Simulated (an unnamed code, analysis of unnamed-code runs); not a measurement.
# NaAsF6 (R-3), V_F hop (2.5 Å): attempt frequency at charge 0

Aim: the prefactor of a hop in NaAsF6 (R-3) (V_F hop (2.5 Å), charge 0) from the modes of the moving atom at the start and at the top of a path found beforehand. Model: a cell of 64 host atoms with 1 F taken out.

Method: plane-wave PAW DFT, PBEsol; finite-difference force constants of the moving atom alone, in the unnamed code.

## Step 1: Starting point

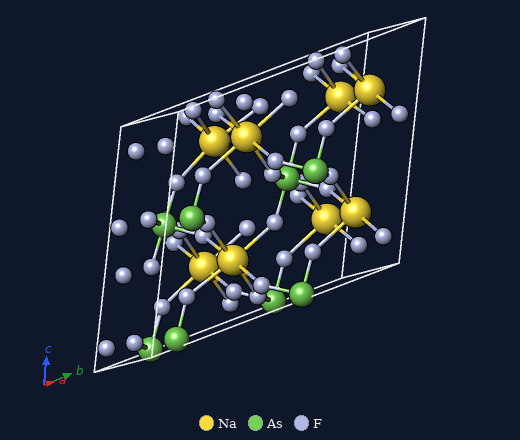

The starting structure, seen slightly off an axis (sodium yellow, arsenic green, fluorine light blue). Bonds to atoms that aren't drawn are left out. Some periodic images of atoms are drawn too.

The cell holds 63 atoms: 8 Na, 8 As and 47 F. Its edges and angles: a = 11.316 Å, b = 11.316 Å, c = 11.316 Å, α = 56.8°, β = 56.8°, γ = 56.8°. It derives from NaAsF6 (space group R-3). Nearest the centre at fractional (0.533, 0.387, 0.473): F34 at 1.28 Å, As57 at 1.31 Å, F20 at 2.23 Å, F47 at 2.23 Å, F54 at 2.83 Å, Na32 at 2.88 Å, F29 at 2.88 Å, F38 at 3.01 Å.

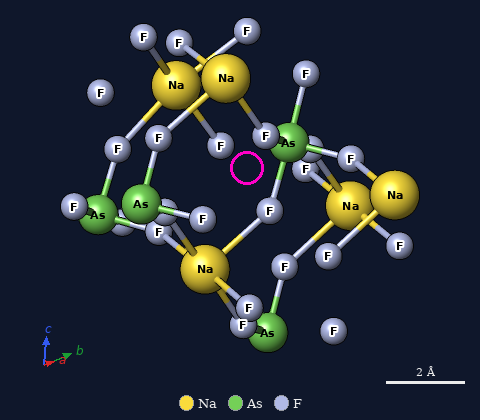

The atoms within 5 Å of the centre. A ring marks the middle of the ideal hop wherever no atom is near it. Bonds to atoms that aren't drawn are left out.

The cell's shortest repeat is 10.8 Å.

## Step 2: Vibrations of the moving atom at the start point

Harmonic transition-state theory takes the prefactor from the modes at the minimum and at the top. Only the moving atom is displaced, by 0.02 Å, which takes six displaced runs and a reference; the host's atoms are held.

File q0_M1.start.modes/input.yaml:

```yaml
crystal:
  lattice:
    - [5.38043959, 3.10639824, 9.45773351]
    - [-5.38043959, 3.10639824, 9.45773351]
    - [0.0, -6.21279649, 9.45773351]
  atoms:
    - { symbol: Na, position: [0.25115717, 0.25114548, 0.24854853] }
    - { symbol: As, position: [-0.00871771, -0.00620883, 0.00874388] }
    - { symbol: F, position: [0.10738299, 0.4479227, 0.34012206] }
    - { symbol: F, position: [0.44902467, 0.3414929, 0.10228175] }
    - { symbol: F, position: [0.339363, 0.10949536, 0.44843026] }
    - { symbol: F, position: [0.39247173, 0.05892079, 0.150907] }
    - { symbol: F, position: [0.05333497, 0.16037457, 0.39371365] }
    - { symbol: F, position: [0.16269153, 0.39826463, 0.0491606] }
    - { symbol: Na, position: [0.22404557, 0.24300682, 0.76506617] }
    - { symbol: As, position: [0.0019868, 0.00040318, 0.49875616] }
    - { symbol: F, position: [0.11249469, 0.44638797, 0.83661514] }
    - { symbol: F, position: [0.34373869, 0.11133282, 0.93524737] }
    - { symbol: F, position: [0.39665294, 0.06175217, 0.65622122] }
    - { symbol: F, position: [0.02994552, 0.16152996, 0.90723863] }
    - { symbol: F, position: [0.16210494, 0.39651866, 0.55139669] }
    - { symbol: Na, position: [0.25268032, 0.74592923, 0.25383203] }
    - { symbol: As, position: [0.00403235, 0.49868097, -0.0032216] }
    - { symbol: F, position: [0.10593076, 0.94879759, 0.33909839] }
    - { symbol: F, position: [0.44346414, 0.84734311, 0.09740259] }
    - { symbol: F, position: [0.33387979, 0.60116752, 0.45357745] }
    - { symbol: F, position: [0.39883495, 0.55057868, 0.15912125] }
    - { symbol: F, position: [0.05174744, 0.66017469, 0.39559447] }
    - { symbol: F, position: [0.15064099, 0.90016723, 0.0586441] }
    - { symbol: Na, position: [0.25059572, 0.74878352, 0.75009156] }
    - { symbol: As, position: [0.00202618, 0.49964146, 0.49963284] }
    - { symbol: F, position: [0.10234208, 0.94602382, 0.84637181] }
    - { symbol: F, position: [0.44269682, 0.8472328, 0.61033516] }
    - { symbol: F, position: [0.34265607, 0.60702565, 0.94722894] }
    - { symbol: F, position: [0.39905284, 0.55195166, 0.66633906] }
    - { symbol: F, position: [0.05124725, 0.66076672, 0.89291426] }
    - { symbol: F, position: [0.16191993, 0.89669725, 0.54979345] }
    - { symbol: Na, position: [0.75525045, 0.25079188, 0.24609123] }
    - { symbol: As, position: [0.4999878, 0.00353288, -0.0064255] }
    - { symbol: F, position: [0.60957392, 0.44436648, 0.33407869] }
    - { symbol: F, position: [0.95747164, 0.33592808, 0.09945373] }
    - { symbol: F, position: [0.84196427, 0.10422222, 0.44767248] }
    - { symbol: F, position: [0.88142459, 0.04323176, 0.16989559] }
    - { symbol: F, position: [0.55464294, 0.16134391, 0.39151015] }
    - { symbol: F, position: [0.6623131, 0.39306613, 0.05053066] }
    - { symbol: Na, position: [0.75266401, 0.25180685, 0.74783767] }
    - { symbol: As, position: [0.49914693, 0.0039496, 0.49999343] }
    - { symbol: F, position: [0.60625952, 0.44939878, 0.83883238] }
    - { symbol: F, position: [0.9533962, 0.33808137, 0.60477247] }
    - { symbol: F, position: [0.83286768, 0.0892382, 0.95695779] }
    - { symbol: F, position: [0.89792354, 0.05195754, 0.6584014] }
    - { symbol: F, position: [0.55514757, 0.16101441, 0.88823024] }
    - { symbol: F, position: [0.67467416, 0.395547, 0.54659135] }
    - { symbol: Na, position: [0.74871788, 0.74738053, 0.25097084] }
    - { symbol: As, position: [0.50240437, 0.50007183, -0.00106352] }
    - { symbol: F, position: [0.60099676, 0.94695717, 0.34414053] }
    - { symbol: F, position: [0.9514492, 0.82764681, 0.10985675] }
    - { symbol: F, position: [0.84214923, 0.60205126, 0.44902656] }
    - { symbol: F, position: [0.895982, 0.55019098, 0.15660898] }
    - { symbol: F, position: [0.55045596, 0.66378649, 0.39072709] }
    - { symbol: F, position: [0.656014, 0.89672519, 0.05093053] }
    - { symbol: Na, position: [0.75306036, 0.74980572, 0.74747277] }
    - { symbol: As, position: [0.50494086, 0.5008497, 0.49857037] }
    - { symbol: F, position: [0.60704641, 0.94888589, 0.83562764] }
    - { symbol: F, position: [0.95063037, 0.84045328, 0.60361335] }
    - { symbol: F, position: [0.84564301, 0.5985494, 0.94400393] }
    - { symbol: F, position: [0.89746821, 0.55043661, 0.65992] }
    - { symbol: F, position: [0.55580114, 0.65861652, 0.89560543] }
    - { symbol: F, position: [0.65840208, 0.89874747, 0.55221318] }
  symmetry: { detect: false }
basis:
  ecutwfc: 420
  xc_grid: 2
hamiltonian:
  xc: pbesol
kpoints:
  mp_grid: { grid: [1, 1, 1], shift: [0.25, 0.25, 0.25] }
magnetization:
  spin_polarized: true
  initial_magnetization: 1
  spin_locking: { lock_magnetization: hard }
scf:
  occupations: { method: fixed }
  max_iter: 100
phonons:
  supercell: [1, 1, 1]
  displaced_sites: [33]
  amplitude: 0.02
```

The run is started by

```bash
$ dft run input.yaml --threads 32 --pin off --max-ram 84787MiB --backend cuda --events-out ev --progress --plain --runs-dir out --max-vram 78GiB
```

Numbers of over 12 decimals in the logs are rounded to 6 here.

Output:

```text
Engine: dft, aarch64-unknown-linux-gnu
[...]
Pseudopotential: Na, paw, valence charge 9, recommended cutoff 420 eV (normal), Na.paw
Pseudopotential: As, paw, valence charge 15, recommended cutoff 420 eV (normal), As.paw
Pseudopotential: F, paw, valence charge 7, recommended cutoff 420 eV (normal), F.paw
Functional definition: PBEsol
[...]
Crystal: 63 atoms, lattice volume = 948.447 Å³
Basis set: ecut = 420 eV, 18487 PW (Γ), exchange–correlation on 160×160×160 points (8 copies of the dense FFT grid, shifted against one another)
Bands: 324, of which v1, the nominal top of the filled ones, is band 261 counted from 1 (260 counted from 0)
[...]
k-points: 1
[...]
Functional: x = pbesol(κ = 0.804, μ = 0.123457), c = pbesol(β = 0.046)
SCF 1 converged in 12 iterations: F = -87950.512827 eV  dr2 = 7.49e-8
[...]
SCF iter   1: F=—  HF=-87950.511082 eV  |F-HF|=—  |Δ(HF+E_count)|=         —  Δρ=1.51e-6 (↑1.46e-6 ↓1.51e-6)  dr2=7.81e-8  dr2_m=1.52e-10  M=1.000 μB ∫|m|=1.078 μB  β_m=0.30  ethr=2.74e-7  ⟨swp⟩=3.0   [...]
[...]
spin=Collinear: Resta preconditioning applied to the charge; magnetization (m = ρ↑ − ρ↓) channel mixes plain (no charge-response kernel on spin).
[...]
SCF 2 converged in 5 iterations: F = -87950.512827 eV  dr2 = 1.95e-10
[...]
SCF 7 converged in 10 iterations: F = -87950.511414 eV  dr2 = 5.94e-11
[...]
SCF 8 converged in 7 iterations: F = -87950.511417 eV  dr2 = 5.50e-11
SCF converged after 5 iterations
[...]
--- Phonons: 6 displaced members + reference (amplitude 0.02 Å, Σ member SCF iterations 51) ---
  symmetry images taken by strict's conditions (phonons.symmetry_images: auto; settled by no image being taken that strict refuses)
  force constants formed among 1 of 63 sites (F 33); the other 62 at rest. The modes move the named sites alone.
  the frequencies, the zero-point energy and the sums are of the block with the acoustic sum rule laid on its rows. Row sums over every site: 2.6e-4 eV/Å² at the most
  transpose residual: 9.3e-4 eV/Å²
  largest component of a force at the reference: 3.1e-3 eV/Å on a named site, 5.7e-3 eV/Å on a site at rest
  frequencies among the named sites at Γ of the cell (cm⁻¹): 174.22 203.55 469.72
  unstable modes among the named sites: 0
  frequencies as built, with no sum rule (cm⁻¹): 174.22 203.55 469.73
  zero-point energy: 0.052538 eV/cell   skipped modes (ω ≤ 0): 0
  not written: the harmonic force-constant file, the file of eigenvectors (these modes' are written with the force constants), the density of states and the dispersion, which are of every site
[...]
```

Run time: 5.1 s. Hardware: 1 × NVIDIA GB200 with 32 threads of Arm Neoverse V2, shared host; peak memory 2.3 GiB.

Numbers from this step:

```
free energy                           : -87950.5128 eV
total moment                          : 1 μB
integral of the absolute spin density : 1.058 μB
spin contamination                    : 0.001488
frequencies of moving atom            : 174.2, 203.5, 469.7 cm⁻¹ (negative: imaginary)
```

The three modes are 174, 204 and 470 cm⁻¹: all real, a minimum for this atom with the others held.

## Step 3: Vibrations of the moving atom at the top of the path

The same at the top, where the mode along the path should be imaginary.

File q0_M1.top.modes/input.yaml:

```yaml
crystal:
  lattice:
    - [5.38043959, 3.10639824, 9.45773351]
    - [-5.38043959, 3.10639824, 9.45773351]
    - [0.0, -6.21279649, 9.45773351]
  atoms:
    - { symbol: Na, position: [0.24992482, 0.24720489, 0.25383663] }
    - { symbol: As, position: [-0.00439472, 0.00249512, 0.00258992] }
[... 6 atom lines left out ...]
    - { symbol: Na, position: [0.23807489, 0.24560386, 0.75126545] }
[... 5 atom lines left out ...]
    - { symbol: F, position: [0.16577073, 0.40042478, 0.54501198] }
[... 4 atom lines left out ...]
    - { symbol: F, position: [0.33102816, 0.61930161, 0.44668302] }
    - { symbol: F, position: [0.39424365, 0.55458479, 0.16339549] }
[... 7 atom lines left out ...]
    - { symbol: F, position: [0.3862843, 0.5444048, 0.67501595] }
[... 2 atom lines left out ...]
    - { symbol: Na, position: [0.73717666, 0.24311925, 0.26928518] }
[... 1 atom line left out ...]
    - { symbol: F, position: [0.55208994, 0.357777, 0.44713088] }
[... 1 atom line left out ...]
    - { symbol: F, position: [0.84091198, 0.10110461, 0.45579788] }
[... 1 atom line left out ...]
    - { symbol: F, position: [0.54328844, 0.15354691, 0.39277441] }
[... 8 atom lines left out ...]
    - { symbol: F, position: [0.67105449, 0.41814508, 0.54694427] }
[... 6 atom lines left out ...]
    - { symbol: F, position: [0.54985828, 0.68812799, 0.37729293] }
[... 2 atom lines left out ...]
    - { symbol: As, position: [0.50177815, 0.52046368, 0.49487795] }
[... 5 atom lines left out ...]
    - { symbol: F, position: [0.65595192, 0.8934666, 0.55154887] }
  symmetry: { detect: false }
basis:
  ecutwfc: 420
  xc_grid: 2
hamiltonian:
  xc: pbesol
kpoints:
  mp_grid: { grid: [1, 1, 1], shift: [0.25, 0.25, 0.25] }
magnetization:
  spin_polarized: true
  initial_magnetization: 1
  spin_locking: { lock_magnetization: hard }
scf:
  occupations: { method: fixed }
  max_iter: 100
phonons:
  supercell: [1, 1, 1]
  displaced_sites: [33]
  amplitude: 0.02
```

Output:

```text
[...]
Crystal: 63 atoms, lattice volume = 948.447 Å³
Basis set: ecut = 420 eV, 18487 PW (Γ), exchange–correlation on 160×160×160 points (8 copies of the dense FFT grid, shifted against one another)
Bands: 324, of which v1, the nominal top of the filled ones, is band 261 counted from 1 (260 counted from 0)
[...]
k-points: 1
[...]
SCF 1 converged in 12 iterations: F = -87950.075925 eV  dr2 = 6.96e-8
[...]
SCF iter   1: F=—  HF=-87950.074141 eV  |F-HF|=—  |Δ(HF+E_count)|=         —  Δρ=1.46e-6 (↑1.44e-6 ↓1.46e-6)  dr2=7.14e-8  dr2_m=1.34e-10  M=1.000 μB ∫|m|=1.087 μB  β_m=0.30  ethr=2.69e-7  ⟨swp⟩=3.0   [...]
[...]
SCF 2 converged in 5 iterations: F = -87950.075925 eV  dr2 = 4.23e-10
[...]
SCF 7 converged in 10 iterations: F = -87950.074566 eV  dr2 = 7.52e-11
[...]
SCF 8 converged in 8 iterations: F = -87950.074323 eV  dr2 = 4.22e-11
SCF converged after 5 iterations
[...]
transpose residual: 1.6e-3 eV/Å²
[...]
frequencies among the named sites at Γ of the cell (cm⁻¹): -66.93 170.50 395.02
  unstable modes among the named sites: 1
  frequencies as built, with no sum rule (cm⁻¹): -66.92 170.50 395.02
  zero-point energy: 0.035058 eV/cell   skipped modes (ω ≤ 0): 1, of them read as no rigid motion or as one in doubt: 1 (1.000e0 modes/cell left out, lowest -66.93 cm⁻¹)
[...]
```

The job ended after 6.4 s (1 × NVIDIA GB200 with 32 threads; peak memory 2.3 GiB).

Read from the output:

- free energy: -87950.0759 eV
- total moment: 1 μB
- integral of the absolute spin density: 1.054 μB
- spin contamination: 8.32e-4
- frequencies of moving atom: -66.93, 170.5, 395.0 cm⁻¹ (negative: imaginary)

The three modes are 67i, 171 and 395 cm⁻¹: one imaginary, a saddle of first order for this atom with the others held.

## Step 4: Attempt frequency and hop rate

Analysis of the runs above: harmonic transition-state theory from the moving atom's modes alone (Vineyard), PBEsol.

It gives:

```yaml
attempt_frequency: 7.414 THz
```

Table of hop rate by temperature:

```tsv
temperature (K)	hop rate (1/s)
200	72.6
300	3.4e5
400	2.3e7
600	1.6e9
800	1.3e10
1000	4.7e10
```

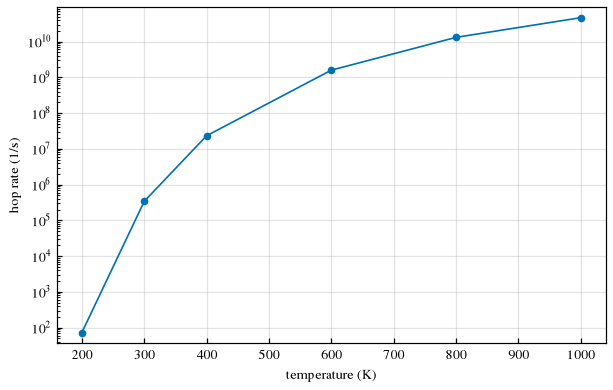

Hop rate, plotted against temperature.

## Step 5: Results

```
attempt frequency (attempt frequency and hop rate) : 7.41 THz
```

What this shows: The attempt frequency, the product of the three frequencies at the start over that of the two real ones at the top (Vineyard), is 7.4 THz. With the barrier of 0.44 eV it gives 1.6e+09 hops a second at 600 K along this one path; equivalent neighbouring sites multiply that. The host's atoms were held, though they move along the path too, so the prefactor is rough. Limits: one k-point off the zone centre stands for the whole zone; PBEsol makes the gap too small and tends to spread out bound carriers.

[Logs are printed without paths, hosts, clocks, repeated set-up lines and the standing remarks that a program may print on its own settings, such as how far it seeks lower states.]

[Hosts, paths, dates, database ids (printed as entryN), source tags and the programs' standing remarks are cut or masked in the printed files.]
